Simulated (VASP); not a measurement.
Ni₂Ge

The calculation's input:

```
SYSTEM = Ni2Ge
ALGO = Fast ; EDIFF = 1E-7
ENCUT = 520 ; GGA = PE
ISIF = 2 ; ISMEAR = 0
LASPH = .TRUE. ; LCHARG = .TRUE.
LELF = .TRUE. ; LREAL = .FALSE.
LVHAR = .TRUE. ; LWAVE = .FALSE.
NBANDS = 43 ; NELM = 100
PREC = Accurate ; SIGMA = 0.1
```

Run with:

```sh
cat potpaw_PBE.64/Ni/POTCAR potpaw_PBE.64/Ge_d/POTCAR > POTCAR
mpirun -np 1 vasp_std > vasp.out
```

Below, planes, directions and counts refer to the conventional cell (a = 3.88 Å, b = 3.88 Å, c = 4.84 Å, α = 90.00°, β = 90.00°, γ = 120.00°).

Space group P6₃/mmc; a structure from a database of computed crystals, not necessarily the ambient phase; changed on purpose from its base cell (volume × 0.88, shape and atoms relaxed); computed pressure about 31 GPa in this cell.

The calculation used Kohn-Sham DFT of a periodic cell, PBE, VASP PAW PBE potentials, recommended (VASP).

Q: What will maps of the valence pseudo-density and electron localisation function show?

A: Ni–Ge (2.24 Å): the density is about 0.55 e/Å³ at the midpoint; the ELF is about 0.45 at the midpoint.

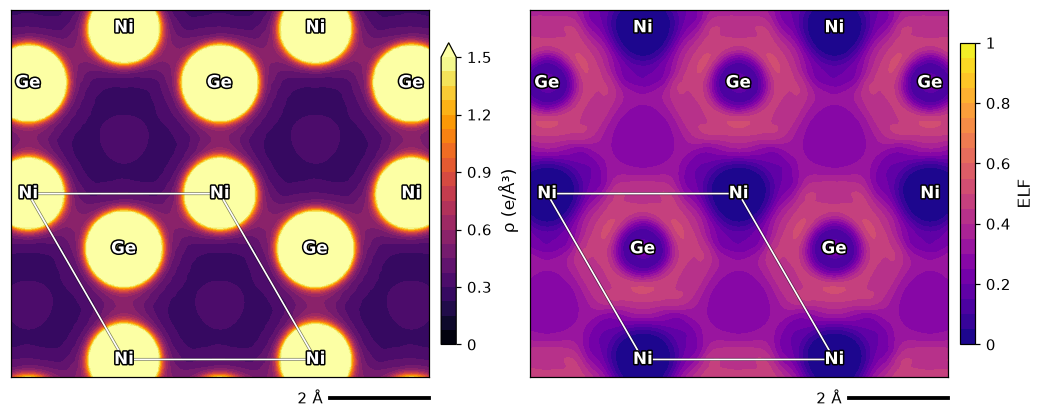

Computed valence pseudo-density and electron localisation function on the (001) plane of the conventional cell, in this order. 

Cost: the PBE single point behind this (6 atoms in its input) needed 7.8 min of wall time on one MPI rank of Intel Xeon Platinum 8375C (Ice Lake). The host was shared with other jobs.
